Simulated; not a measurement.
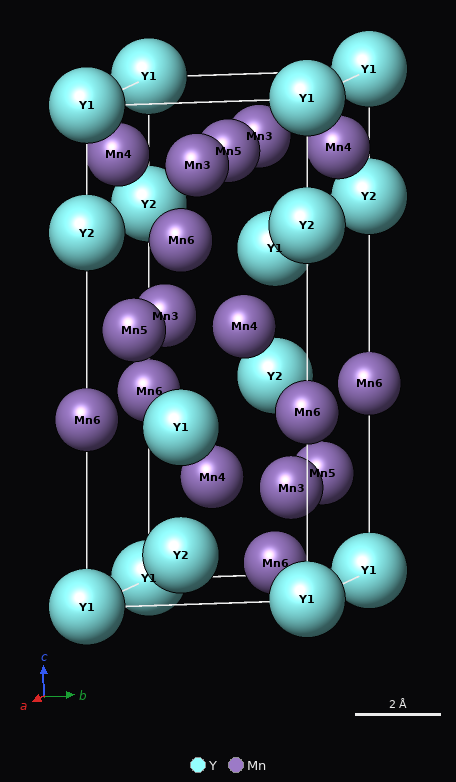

Figure 1. The structure (spheres-only view of the cell 3 times as large as that of the calculation, set on its symmetry axes, seen slightly off an axis; atoms are numbered from 1 in the order of the input). An atom can appear more than once, as a periodic image.

# YMn2: single-point calculation

The run: single-point calculation of YMn2 (R-3m, 6 atoms in the cell). Method and program: DFT PBE, scalar-relativistic, plane waves, PAW, no spin polarisation.

The structure derives from an entry of the Crystallography Open Database. Figures and captions count atoms from 1; the log counts them from 0 in places.

## Input file
```yaml
crystal:
  lattice:
    - [0.0, 3.818742511, 3.8187425111]
    - [3.5875162747, 0.2312262363, 3.5875162747]
    - [3.8187425111, 3.818742511, 0.0]
  atoms:
    - { symbol: "Y", position: [-0.0021130078, 0.0063390234, -0.0021130078] }
    - { symbol: "Y", position: [0.2521130078, 0.2436609766, 0.2521130078] }
    - { symbol: Mn, position: [0.625, 0.625, 0.625] }
    - { symbol: Mn, position: [0.125, 0.625, 0.625] }
    - { symbol: Mn, position: [0.625, 0.625, 0.125] }
    - { symbol: Mn, position: [0.625, 0.125, 0.625] }
basis:
  ecutwfc: 420
  ecutrho_ratio: 4
kpoints:
  mp_grid: { grid: [10, 10, 10] }
hamiltonian:
  xc: pbe
scf:
  occupations: { method: gaussian, width: 0.05 }
output:
  forces: true
  stress: true
  eigenvalues: true
```

Hardware: 4 threads of Intel Xeon @ 2.90GHz (Ice Lake), 16 GiB of memory available, shared host.

Launch command:
```bash
dft run input.yaml --threads 4 --pin off --max-ram 10240MiB --backend cpu --events-out ev --progress --plain --runs-dir out
```

## The program's output
```
Engine: dft, x86_64-unknown-linux-gnu
Pseudopotentials: kind: paw
Pseudopotential: Y, paw, valence charge 11, recommended cutoff 420 eV (normal), Y.paw
Pseudopotential: Mn, paw, valence charge 15, recommended cutoff 420 eV (normal), Mn.paw
Functional definition: PBE
  parameter kappa = 0.804
  parameter beta = 0.06672455060314922
  exchange = pbe_x(kappa = kappa, mu = beta*pi^2/3)
  correlation = pbe_c(beta = beta)
Crystal: 6 atoms, lattice volume = 101.260 Å³
Basis set: ecut = 420 eV, 1981 PW (Γ), exchange–correlation on 80×72×80 points (8 copies of the dense FFT grid, shifted against one another)
Bands: 50, of which v1, the nominal top of the filled ones, is band 41 counted from 1 (40 counted from 0)
Symmetry: 12 space group operations
Space group: R-3m (ITA 166), of the structure as read, at distance tolerance 4.7e-5 Å
k-points: 116 of 1000
Non-local potential: Y, projectors of the file, l = 0: 3, l = 1: 2, l = 2: 2, l = 3: 1
Non-local potential: Mn, projectors of the file, l = 0: 3, l = 1: 2, l = 2: 3, l = 3: 1
PAW form: soft (Blöchl's): semilocal exchange-correlation on the pseudo side does not see the compensation charge
PAW one-centre angular grid: Y, 590 points (default); XC on 64 Gauss nodes
PAW one-centre angular grid: Mn, 590 points (default); XC on 64 Gauss nodes
Initial density: superposition of atomic densities (neutral atoms: chi_scale 0, normalization atom), corrected by the library's trained network
Initial wavefunctions: pseudopotential atomic-orbital guess
Functional: x = pbe(κ = 0.804, μ = 0.2195149727645171), c = pbe(β = 0.06672455060314922)
SCF iter   1: F=—  HF=-23291.411723 eV  |F-HF|=—  |Δ(HF+E_count)|=         —  Δρ=7.21e-3  dr2=4.22e-2  ethr=1.77e-3  ⟨swp⟩=5.9  Hψ=19705  notcnv=0
preconditioner: auto → Kerker (q_TF=auto, 2.634 Å⁻¹)  [metal: Δε(μ)=0.002 eV  Ē_g=7.863 eV  σ=0.050 eV  W_gap=0.03  n_scr=26 (ndim 8)  ℏωp=25.0 eV  f_vac=0.000  D(μ)=10.26/eV (n_scr^D=130)]
SCF iter   2: F=—  HF=-23291.406828 eV  |F-HF|=—  |Δ(HF+E_count)|=   4.89e-3  Δρ=2.68e-3  dr2=1.00e-2  ethr=5.15e-5  ⟨swp⟩=1.8  Hψ=7795  notcnv=0  defer=37
SCF iter   3: F=—  HF=-23291.405996 eV  |F-HF|=—  |Δ(HF+E_count)|=   8.32e-4  Δρ=7.43e-4  dr2=6.39e-4  ethr=1.22e-5  ⟨swp⟩=2.0  Hψ=6235  notcnv=0  defer=37
SCF iter   4: F=—  HF=-23291.405884 eV  |F-HF|=—  |Δ(HF+E_count)|=   1.12e-4  Δρ=2.52e-4  dr2=8.98e-5  ethr=7.79e-7  ⟨swp⟩=2.1  Hψ=8865  notcnv=0  defer=37
SCF iter   5: F=—  HF=-23291.405866 eV  |F-HF|=—  |Δ(HF+E_count)|=   1.85e-5  Δρ=8.43e-5  dr2=6.86e-6  ethr=1.10e-7  ⟨swp⟩=2.0  Hψ=8281  notcnv=0  defer=37
SCF iter   6: F=—  HF=-23291.405865 eV  |F-HF|=—  |Δ(HF+E_count)|=   1.03e-6  Δρ=2.16e-5  dr2=3.31e-7  ethr=8.36e-9  ⟨swp⟩=2.0  Hψ=8427  notcnv=0  defer=37
SCF iter   7: F=-23291.405865 eV  HF=-23291.405865 eV  |F-HF|=8.49e-8  |Δ(HF+E_count)|=   2.25e-8  Δρ=1.19e-5  dr2=9.75e-8  ethr=1.22e-10  ⟨swp⟩=8.1  Hψ=22920  notcnv=0
SCF 1 converged in 7 iterations: F = -23291.405865 eV  dr2 = 9.75e-8
  greatest PAW one-centre occupation: 1.000 electrons in one spin orbital (limit 2), on the Mn atom at site 5 (counted from 0), in its partial waves of l = 0
SCF converged after 7 iterations
Free energy (F): -23291.405865 eV
Harris-Foulkes:  -23291.405865 eV  (|F-HF|=8.49e-8)
Internal energy: -23291.392255 eV  (E = F + TS)
E sigma→0 (E₀):  -23291.399060 eV
Entropy (-TS):   -0.013609 eV (-2.268 meV/atom)
Fermi energy:    14.408438 eV
--- Per-component energies (eV) ---
  E_band       = -1077.966029
  E_kinetic    = 1834.965749
  E_local      = -9484.639540  (includes V_loc(G=0)·N_el)
  E_nonlocal   = 1054.931237
  E_hartree    = 3894.870964
  E_xc         = -804.720806
  E_vxc        = -984.708443  (∫ρ·V_xc dr)
  E_paw        = -10841.584305  (= ΣΔE_a)
  E_vpaw       = -1288.274032  (= ΣTr[D̂ρ^β])
  E_aug_tail   = -0.000031  (compensation charges beyond the density's cutoff)
  E_ewald      = -8945.215524
  E_smearing   = -0.013609  (= −TS)
  E_closure    = -0.000000  (closes the sum)
  Σ components = -23291.405865   (vs F -23291.405865, Δ=0.00e0)
--- Forces (eV/Å), atoms counted from 1 ---
  atom   1  Y      0.06789822    -0.06789822     0.06789822
  atom   2  Y     -0.06789822     0.06789822    -0.06789822
  atom   3  Mn     0.00000000     0.00000000    -0.00000000
  atom   4  Mn     0.00000000     0.00000000     0.00000000
  atom   5  Mn     0.00000000    -0.00000000     0.00000000
  atom   6  Mn    -0.00000000    -0.00000000     0.00000000
  max |Σ_I F_I| component: 1.39e-17 eV/Å
--- Stress (GPa, compression-positive) ---
       -8.821186      -1.810815       1.810815
       -1.810815      -8.821186      -1.810815
        1.810815      -1.810815      -8.821186
  P = ⅓ Tr σ = -8.8212 GPa (-88.212 kbar)
--- Band table (eV; the first three rows and the last of 116) ---
  k-point 0: bands = ["-64.7020", "-64.5239", "-64.5036", "-64.5036", "-33.7097", "-33.4806", "-33.4806", "-33.3713", "-33.2985", "-33.2985", "-33.2244", "-33.2244", "-33.1723", "-33.1369", "-33.1128", "-33.1128", "-27.1951", "-27.0174", "-7.5676", "-7.3846", "-7.3846", "-7.0305", "-7.0305", "-6.9795", "8.0908", "11.2221", "11.6493", "11.6493", "11.7480", "12.6029", "12.6029", "12.8164", "12.8164", "13.0868", "14.0472", "14.0472", "14.4780", "14.4780", "14.6095", "14.6095", "14.6213", "14.6213", "14.7262", "14.8587", "14.9461", "14.9461", "15.1998", "15.7646", "16.0600", "16.0600"]
  k-point 1: bands = ["-64.7018", "-64.5235", "-64.5041", "-64.5036", "-33.7050", "-33.4800", "-33.4779", "-33.3703", "-33.3001", "-33.2969", "-33.2280", "-33.2245", "-33.1741", "-33.1380", "-33.1152", "-33.1131", "-27.1922", "-27.0202", "-7.5702", "-7.3886", "-7.3858", "-7.0316", "-7.0259", "-6.9763", "8.1925", "11.2557", "11.6542", "11.6724", "11.7627", "12.5493", "12.6107", "12.8279", "12.8326", "13.0561", "13.9317", "14.0387", "14.3043", "14.3965", "14.5183", "14.5616", "14.6225", "14.6394", "14.8706", "14.8964", "14.9806", "15.0276", "15.0709", "15.8138", "15.8394", "16.0684"]
  k-point 2: bands = ["-64.7013", "-64.5225", "-64.5058", "-64.5036", "-33.6925", "-33.4785", "-33.4696", "-33.3681", "-33.3067", "-33.2925", "-33.2365", "-33.2250", "-33.1791", "-33.1411", "-33.1212", "-33.1136", "-27.1841", "-27.0280", "-7.5769", "-7.3987", "-7.3904", "-7.0331", "-7.0146", "-6.9675", "8.4874", "11.3080", "11.6694", "11.7387", "11.8246", "12.3852", "12.6430", "12.8624", "12.8920", "13.0177", "13.7287", "13.8049", "14.0926", "14.1360", "14.2368", "14.3813", "14.6072", "14.6813", "14.8918", "14.9380", "15.0387", "15.1611", "15.3282", "15.6611", "15.9126", "16.1063"]
  k-point 115: bands = ["-64.6984", "-64.5186", "-64.5126", "-64.5036", "-33.6147", "-33.4780", "-33.4065", "-33.4028", "-33.3307", "-33.2994", "-33.2530", "-33.2170", "-33.2046", "-33.1571", "-33.1385", "-33.1273", "-27.1342", "-27.0767", "-7.6218", "-7.5054", "-7.2218", "-7.2188", "-6.9120", "-6.9099", "10.4066", "10.9581", "11.6456", "11.9301", "12.3210", "12.5606", "12.6058", "12.8133", "12.9004", "12.9088", "13.1211", "13.3396", "13.4243", "13.5484", "13.8450", "13.8603", "13.9138", "14.3065", "14.4412", "14.5774", "15.0470", "15.1541", "15.4655", "15.8288", "16.7391", "16.7847"]
```

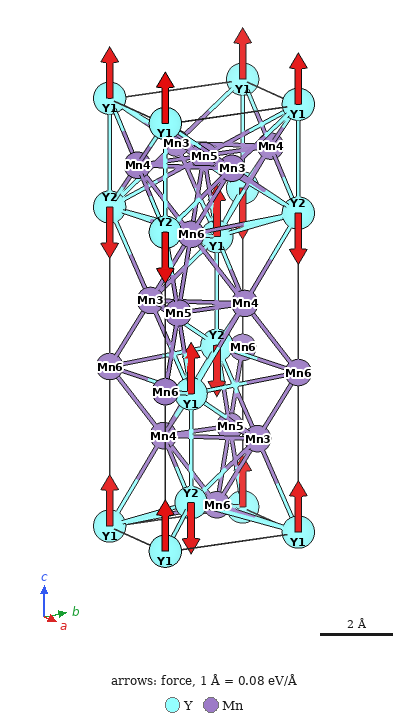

Figure 2. Forces on the atoms as red arrows (ball-and-stick view of the cell 3 times as large as that of the calculation, set on its symmetry axes, seen slightly off an axis; atoms are numbered from 1 in the order of the input). The largest act on Y1, Y2 (0.12 eV/Å). The geometry is not a stationary point of this energy.

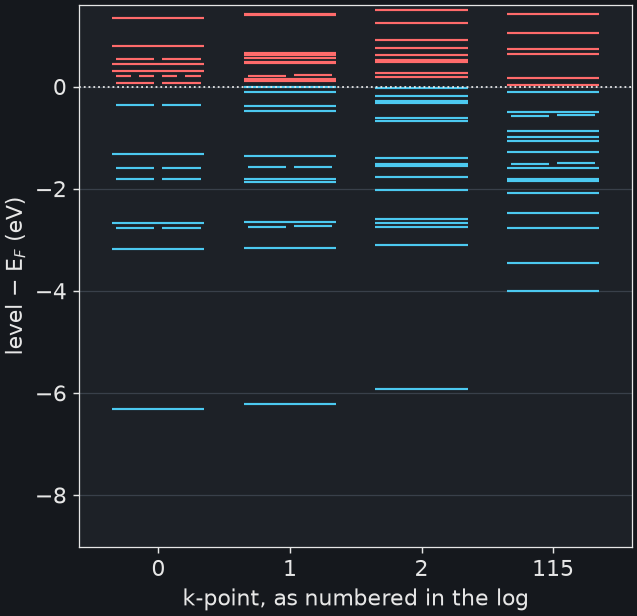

Figure 3. Kohn–Sham levels near the Fermi level (dotted) at the few k-points that the log prints; levels within 0.02 eV of each other stand side by side. The system is metallic on the full mesh.

## Results in brief

| quantity | value |
| --- | --- |
| outcome | converged |
| space group (tolerance 0.01 Å) | R-3m (166) |
| electrons treated | 82 |
| free energy | −23291.4059 eV |
| Fermi energy | 14.408 eV |
| gap on the k-point mesh | none (metallic) |
| pressure | −8.82 GPa |
| largest force (length of the vector) | 0.118 eV/Å |
| wall time | 6.6 s (CPU time 24 s) |
| peak memory | 0.79 GiB |

The run has no spin polarisation, so a magnetic state may lie lower. The cell is under a tension of 8.8 GPa at this level, so it is not at its equilibrium volume.
